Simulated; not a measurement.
## RuTe2: dielectric-response calculation

RuTe2 (Pnnm, 6 atoms in the cell), computed with DFT, PBE, plane waves, PAW, no spin polarisation.

The structure derives from a Materials Project entry. The geometry comes from this level: r2SCAN.

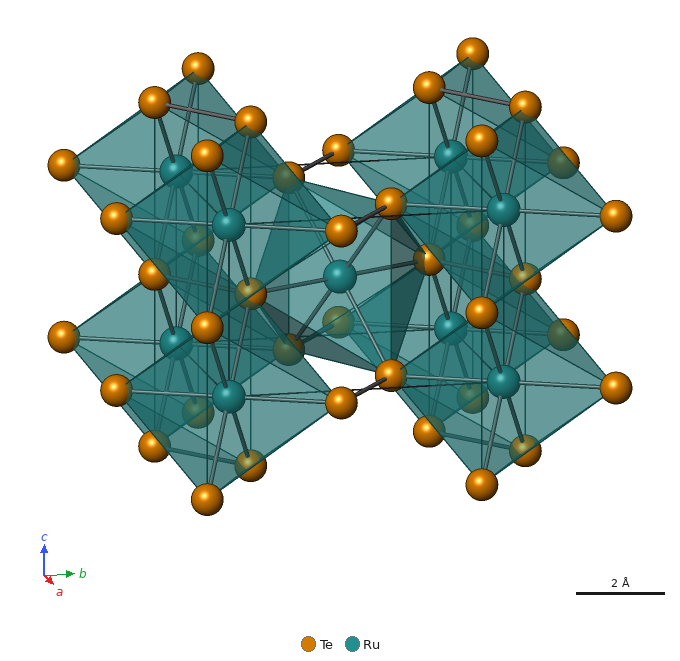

**Figure 1.** The structure as given in the input (polyhedral view of the cell of the calculation, seen slightly off an axis; polyhedra are completed across the faces of the cell). An atom can appear more than once, as a periodic image.

Input file
```yaml
crystal:
  lattice:
    - [5.3324216929, 0.0, 0.0]
    - [0.0, 6.4405402417, 0.0]
    - [0.0, 0.0, 4.0398070728]
  atoms:
    - { symbol: Te, position: [0.2196091442, 0.3671280623, 0.0] }
    - { symbol: Te, position: [0.7803908558, 0.6328719377, 0.0] }
    - { symbol: Te, position: [0.7196091442, 0.1328719377, 0.5] }
    - { symbol: Te, position: [0.2803908558, 0.8671280623, 0.5] }
    - { symbol: Ru, position: [0.0, 0.0, 0.0] }
    - { symbol: Ru, position: [0.5, 0.5, 0.5] }
kpoints:
  mp_grid: { grid: [4, 4, 6] }
hamiltonian:
  xc: pbe
scf:
  occupations: { method: fixed }
dielectric: {}
```

Launch command:
```bash
dft run input.yaml --threads 4 --pin off --max-ram 5529MiB --backend cpu --events-out ev --progress --plain --runs-dir out
```

Log
```
Engine: dft, aarch64-unknown-linux-gnu
Pseudopotentials: kind: paw
Pseudopotential: Te, paw, valence charge 16, recommended cutoff 420 eV (normal), Te.paw
Pseudopotential: Ru, paw, valence charge 16, recommended cutoff 420 eV (normal), Ru.paw
Functional definition: PBE
  parameter kappa = 0.804
  parameter beta = 0.06672455060314922
  exchange = pbe_x(kappa = kappa, mu = beta*pi^2/3)
  correlation = pbe_c(beta = beta)
Crystal: 6 atoms, lattice volume = 138.742 Å³
Basis set: ecut = 420 eV, 2685 PW (Γ), exchange–correlation on 72×96×60 points (8 copies of the dense FFT grid, shifted against one another)
Bands: 58, of which v1, the nominal top of the filled ones, is band 48 counted from 1 (47 counted from 0)
Symmetry: 8 space group operations
k-points: 52 of 96 (irreducible under 1 space group operation, time reversal used)
Non-local potential: Te, projectors of the file, l = 0: 2, l = 1: 2, l = 2: 2, l = 3: 2
Non-local potential: Ru, projectors of the file, l = 0: 3, l = 1: 2, l = 2: 2, l = 3: 1
PAW form: soft (Blöchl's): semilocal exchange-correlation on the pseudo side does not see the compensation charge
PAW one-centre angular grid: Te, 590 points (default); XC on 64 Gauss nodes
PAW one-centre angular grid: Ru, 590 points (default); XC on 64 Gauss nodes
Initial density: superposition of atomic densities (neutral atoms: chi_scale 0, normalization atom), corrected by the library's trained network
Initial wavefunctions: pseudopotential atomic-orbital guess
Functional: x = pbe(κ = 0.804, μ = 0.2195149727645171), c = pbe(β = 0.06672455060314922)
SCF iter   1: F=—  HF=-39679.067543 eV  |F-HF|=—  |Δ(HF+E_count)|=         —  Δρ=4.59e-3  dr2=1.05e-2  ethr=1.77e-3  ⟨swp⟩=5.0  Hψ=9331  notcnv=0  defer=409
preconditioner: auto → Resta (q_TF=auto, 2.566 Å⁻¹)  ε∞=6.9  [insulator: Δε(μ)=0.441 eV  Ē_g=8.229 eV  n_scr=42 (ndim 8)  ℏωp=19.9 eV  f_vac=0.008  ε∞_Penn≈6.9]
SCF iter   2: F=—  HF=-39679.067305 eV  |F-HF|=—  |Δ(HF+E_count)|=   2.38e-4  Δρ=2.26e-3  dr2=2.76e-3  ethr=1.09e-5  ⟨swp⟩=2.6  Hψ=5108  notcnv=0  defer=416
SCF iter   3: F=—  HF=-39679.067977 eV  |F-HF|=—  |Δ(HF+E_count)|=   6.71e-4  Δρ=9.92e-4  dr2=1.83e-3  ethr=2.88e-6  ⟨swp⟩=2.0  Hψ=4725  notcnv=0  defer=416
SCF iter   4: F=—  HF=-39679.067807 eV  |F-HF|=—  |Δ(HF+E_count)|=   1.70e-4  Δρ=2.28e-4  dr2=4.70e-5  ethr=1.91e-6  ⟨swp⟩=2.0  Hψ=3369  notcnv=0  defer=415
SCF iter   5: F=—  HF=-39679.067837 eV  |F-HF|=—  |Δ(HF+E_count)|=   3.08e-5  Δρ=5.06e-5  dr2=2.31e-6  ethr=4.90e-8  ⟨swp⟩=2.0  Hψ=5016  notcnv=0  defer=328
SCF iter   6: F=—  HF=-39679.067840 eV  |F-HF|=—  |Δ(HF+E_count)|=   2.99e-6  Δρ=1.56e-5  dr2=2.82e-7  ethr=2.41e-9  ⟨swp⟩=2.0  Hψ=4202  notcnv=0  defer=242
SCF iter   7: F=—  HF=-39679.067841 eV  |F-HF|=—  |Δ(HF+E_count)|=   1.99e-7  Δρ=3.01e-6  dr2=1.78e-8  ethr=2.93e-10  ⟨swp⟩=2.0  Hψ=3877  notcnv=0  defer=242
SCF iter   8: F=—  HF=-39679.067841 eV  |F-HF|=—  |Δ(HF+E_count)|=   6.35e-9  Δρ=1.11e-6  dr2=2.47e-9  ethr=1.85e-11  ⟨swp⟩=2.0  Hψ=4899  notcnv=0  defer=243
SCF iter   9: F=—  HF=-39679.067841 eV  |F-HF|=—  |Δ(HF+E_count)|=   1.69e-9  Δρ=2.94e-7  dr2=1.77e-10  ethr=2.57e-12  ⟨swp⟩=2.0  Hψ=3834  notcnv=0  defer=243
SCF iter  10: F=-39679.067841 eV  HF=-39679.067841 eV  |F-HF|=0.00e0  |Δ(HF+E_count)|=  1.75e-10  Δρ=8.98e-8  dr2=1.23e-11  ethr=1.00e-12  ⟨swp⟩=11.1  Hψ=10852  notcnv=0
SCF 1 converged in 10 iterations: F = -39679.067841 eV  dr2 = 1.23e-11
  greatest PAW one-centre occupation: 0.998 electrons in one spin orbital (limit 2), on the Ru atom at site 5 (counted from 0), in its partial waves of l = 0
DFPT response loops at Γ: preconditioner auto → Resta (q_TF=auto, 2.566 Å⁻¹)  ε∞=11.9 (no band partly filled); β = 1.00, the filter's whole step (`scf.mixing.beta` (0.50) is not read by the response loops at its default; to damp them type it under 1.00, their step now; it binds the ground state too); Broyden in place of MSR1
── the response to a field inside a basis, on 8×8×12 k-points: an SCF that follows is theirs, and a resumed run solves both again ──
Bands: 49, of which v1, the nominal top of the filled ones, is band 48 counted from 1 (47 counted from 0)
k-points: 96
Initial density: handed on by an earlier stage of this run
Initial wavefunctions: pseudopotential atomic-orbital guess (no wavefunctions were taken with the density)
Eigensolver: Dense (96 Hₖ)
SCF iter   1: F=—  HF=-39678.964784 eV  |F-HF|=—  |Δ(HF+E_count)|=         —  Δρ=3.15e-4  dr2=4.37e-5  ethr=1.00e-1
preconditioner: auto → Resta (q_TF=auto, 2.566 Å⁻¹)  ε∞=13.5  [insulator: Δε(μ)=0.376 eV  Ē_g=5.632 eV  n_scr=42 (ndim 8)  ℏωp=19.9 eV  f_vac=0.007  ε∞_Penn≈13.5]
SCF iter   2: F=—  HF=-39678.964823 eV  |F-HF|=—  |Δ(HF+E_count)|=   3.85e-5  Δρ=1.79e-4  dr2=1.66e-5  ethr=4.55e-8
SCF iter   3: F=—  HF=-39678.964845 eV  |F-HF|=—  |Δ(HF+E_count)|=   2.25e-5  Δρ=5.92e-5  dr2=8.05e-6  ethr=1.72e-8
SCF iter   4: F=—  HF=-39678.964845 eV  |F-HF|=—  |Δ(HF+E_count)|=   2.43e-7  Δρ=1.92e-5  dr2=5.92e-7  ethr=8.39e-9
SCF iter   5: F=-39678.964845 eV  HF=-39678.964845 eV  |F-HF|=1.95e-8  |Δ(HF+E_count)|=   1.72e-7  Δρ=5.76e-6  dr2=6.37e-8  ethr=6.17e-10
SCF 1 converged in 5 iterations: F = -39678.964845 eV  dr2 = 6.37e-8
DFPT response loops at Γ: preconditioner auto → Resta (q_TF=auto, 2.566 Å⁻¹)  ε∞=12.6 (no band partly filled); β = 1.00, the filter's whole step (`scf.mixing.beta` (0.50) is not read by the response loops at its default; to damp them type it under 1.00, their step now; it binds the ground state too); Broyden in place of MSR1
SCF converged after 10 iterations
Free energy (F): -39679.067841 eV
Harris-Foulkes:  -39679.067841 eV  (|F-HF|=0.00e0)
Internal energy: -39679.067841 eV  (E = F + TS)
E sigma→0 (E₀):  -39679.067841 eV
Fermi energy:    13.770732 eV
--- Per-component energies (eV) ---
  E_band       = -1150.706180
  E_kinetic    = 1759.477900
  E_local      = -7826.142486  (includes V_loc(G=0)·N_el)
  E_nonlocal   = -549.679645
  E_hartree    = 4167.616671
  E_xc         = -880.305143
  E_vxc        = -898.205573  (∫ρ·V_xc dr)
  E_paw        = -25576.521774  (= ΣΔE_a)
  E_vpaw       = -1971.388641  (= ΣTr[D̂ρ^β])
  E_aug_tail   = -0.001050  (compensation charges beyond the density's cutoff)
  E_ewald      = -10773.512313
  E_smearing   = -0.000000  (= −TS)
  E_closure    = 0.000000  (closes the sum)
  Σ components = -39679.067841   (vs F -39679.067841, Δ=0.00e0)
--- Band table (eV; the first three rows and the last of 52) ---
  k-point 0: bands = ["-58.3730", "-58.3729", "-28.4909", "-28.4883", "-28.4137", "-28.4104", "-28.3946", "-28.3940", "-23.6401", "-23.6364", "-23.5769", "-23.5718", "-23.5579", "-23.5572", "-23.5529", "-23.5503", "-23.5481", "-23.5453", "-23.5332", "-23.5291", "-23.4643", "-23.4614", "-23.4604", "-23.4565", "-23.4482", "-23.4470", "-23.4449", "-23.4444", "-0.0137", "1.8260", "2.9215", "3.4634", "7.4049", "8.3733", "8.9274", "9.9620", "10.0392", "10.1363", "10.5770", "10.6985", "11.3603", "12.0196", "12.1386", "12.3130", "12.3680", "12.5264", "13.0630", "13.2792", "14.8124", "14.8907", "16.2510", "17.0907", "17.4904", "17.7353", "18.1016", "18.4378", "19.6275", "19.9748"]
  k-point 1: bands = ["-58.3730", "-58.3729", "-28.4907", "-28.4884", "-28.4143", "-28.4114", "-28.3948", "-28.3942", "-23.6390", "-23.6361", "-23.5768", "-23.5724", "-23.5596", "-23.5549", "-23.5528", "-23.5506", "-23.5495", "-23.5461", "-23.5322", "-23.5288", "-23.4633", "-23.4598", "-23.4593", "-23.4557", "-23.4509", "-23.4500", "-23.4442", "-23.4442", "0.1792", "1.8489", "2.9686", "3.4305", "7.6733", "8.4588", "9.0791", "9.3331", "9.7729", "9.9541", "10.5288", "11.1186", "11.2683", "11.3988", "11.9416", "12.1624", "12.2883", "12.3188", "13.2871", "13.5474", "14.9463", "15.0687", "15.8497", "16.5781", "16.6216", "17.0517", "18.6494", "18.7945", "19.2318", "20.8423"]
  k-point 2: bands = ["-58.3728", "-58.3728", "-28.4900", "-28.4887", "-28.4152", "-28.4135", "-28.3952", "-28.3948", "-23.6369", "-23.6354", "-23.5764", "-23.5737", "-23.5598", "-23.5540", "-23.5528", "-23.5517", "-23.5507", "-23.5480", "-23.5302", "-23.5283", "-23.4609", "-23.4590", "-23.4562", "-23.4559", "-23.4546", "-23.4535", "-23.4441", "-23.4436", "0.6985", "1.7663", "3.0838", "3.3413", "8.2899", "8.4691", "9.0630", "9.2373", "9.3438", "9.7558", "9.8950", "10.5096", "10.7076", "11.7070", "12.0710", "12.1749", "12.2250", "12.4248", "13.1521", "13.1543", "14.7905", "15.1507", "15.3120", "15.9035", "15.9674", "16.2893", "18.0649", "19.2882", "20.1304", "21.0785"]
  k-point 51: bands = ["-58.3728", "-58.3728", "-28.4893", "-28.4893", "-28.4151", "-28.4151", "-28.3952", "-28.3952", "-23.6356", "-23.6356", "-23.5785", "-23.5785", "-23.5538", "-23.5538", "-23.5503", "-23.5503", "-23.5503", "-23.5503", "-23.5313", "-23.5313", "-23.4612", "-23.4612", "-23.4552", "-23.4552", "-23.4502", "-23.4502", "-23.4464", "-23.4464", "1.7552", "1.7552", "2.7221", "2.7221", "7.9672", "7.9672", "7.9876", "7.9876", "10.1544", "10.1544", "10.7997", "10.7997", "11.8498", "11.8498", "11.8844", "11.8844", "12.6845", "12.6845", "12.9384", "12.9384", "14.9119", "14.9119", "15.8633", "15.8633", "16.3247", "16.3247", "19.1542", "19.1542", "19.2215", "19.2215"]
--- Dielectric response (ions clamped): 3 representative field directions + reference, inside a basis on a mesh of 768 k-points (Σ response iterations 15) ---
  ε∞ (high-frequency dielectric tensor):
       22.314038     0.000000     0.000000
        0.000000    20.763300     0.000000
        0.000000     0.000000    18.412526
  Born effective charges Z* (e; rows j = field, columns β = displacement):
    site 0:
         3.00067   -0.39846    0.00000
        -0.51881    3.08371    0.00000
         0.00000    0.00000    2.20584
    site 1:
         3.00067   -0.39846    0.00000
        -0.51881    3.08371    0.00000
         0.00000    0.00000    2.20584
    site 2:
         3.00067    0.39846    0.00000
         0.51881    3.08371    0.00000
         0.00000    0.00000    2.20584
    site 3:
         3.00067    0.39846    0.00000
         0.51881    3.08371    0.00000
         0.00000    0.00000    2.20584
    site 4:
        -6.00135   -0.27447    0.00000
        -0.78246   -6.16742    0.00000
         0.00000    0.00000   -4.41167
    site 5:
        -6.00135    0.27447    0.00000
         0.78246   -6.16742    0.00000
         0.00000    0.00000   -4.41167
  Z* charge neutrality: 8.574e-3 e pre-enforcement
  solved inside a basis spanned on kpoints, on 8×8×12 k-points transformed towards the longest dipole: ε∞ is read to err by 1.1e-1, Z* by 5.2e-2 e (field_mesh: kpoints solves on kpoints); Z* is corrected for what the basis lacks
```

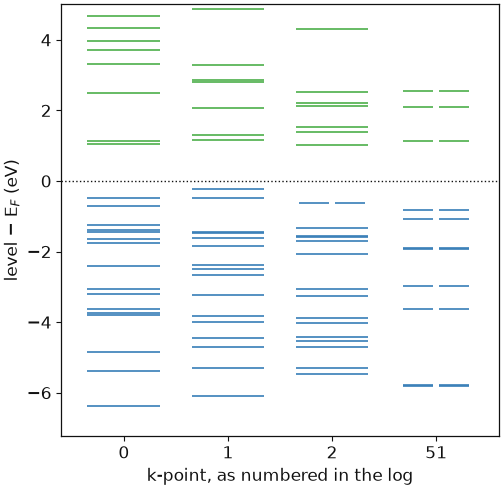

**Figure 2.** Kohn–Sham levels near the Fermi level (dotted) at the few k-points that the log prints; levels within 0.02 eV of each other stand side by side. Among these points the highest filled and lowest empty levels are 1.24 eV apart; the gap on the full mesh, 0.42 eV, has an edge at a point that isn't printed.

Key numbers

| quantity | value |
| --- | --- |
| outcome | converged |
| space group (tolerance 0.01 Å) | Pnnm (58) |
| electrons treated | 96 |
| free energy | −39679.0678 eV |
| Fermi energy | 13.771 eV |
| gap on the k-point mesh | 0.42 eV |
| ε∞ (xx, yy, zz) | 22.31, 20.76, 18.41 |
| Born charges (mean of the diagonal) | Ru5, Ru6 (−5.53 e); all 4 Te atoms (2.76 e) |
| hardware | 4 threads of Arm Neoverse V2, 24 GiB of memory available, shared host |
| wall time | 2.4 min (CPU time 9.4 min) |
| peak memory | 2.1 GiB |
